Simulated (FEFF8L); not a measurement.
# Fine structure above the Co K edge of Sc₃CoC₄

Sc₃CoC₄ in the orthorhombic space group Immm, a = 3.393 Å, b = 4.369 Å and c = 11.985 Å. The EXAFS of the Co atoms was computed with FEFF from the structure: scattering paths within 5 Å, amplitude factor 1. Left: the oscillations, weighted by k². Right: the size of their Fourier transform over k from 3 to 14.5 1/Å. Ticks at the foot mark the neighbours' distances.

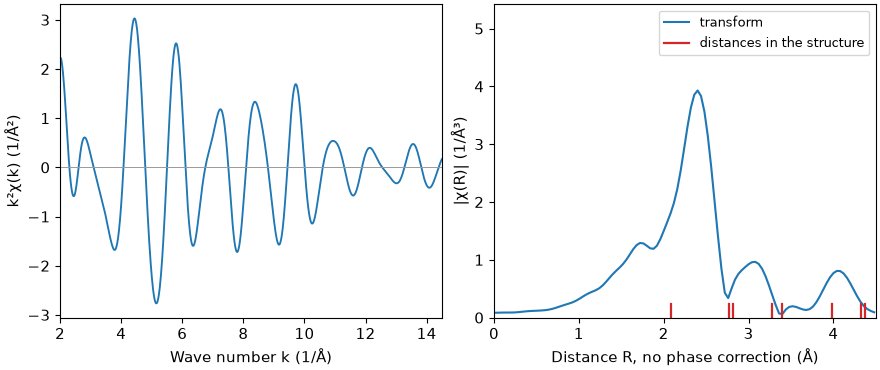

The nearest neighbours are four C at 2.09 Å, eight Sc at 2.77 to 2.82 Å, four C at 3.27 Å and two Co at 3.39 Å. The transform's peaks needn't stand at these distances: no phase correction is made, shells interfere, scattering over several neighbours adds peaks of its own, and a heavy neighbour alone can give two peaks. The curves are for 300 K; the thermal damping follows a Debye model with 620 K, an assumed value. As all pairs share one Debye temperature, stiff bonds come out too soft and soft ones too stiff.

Run time: 16 s on 1 thread of Arm Neoverse V1, shared host (FEFF8L, EXAFS paths, Sc3CoC4, core hole full).
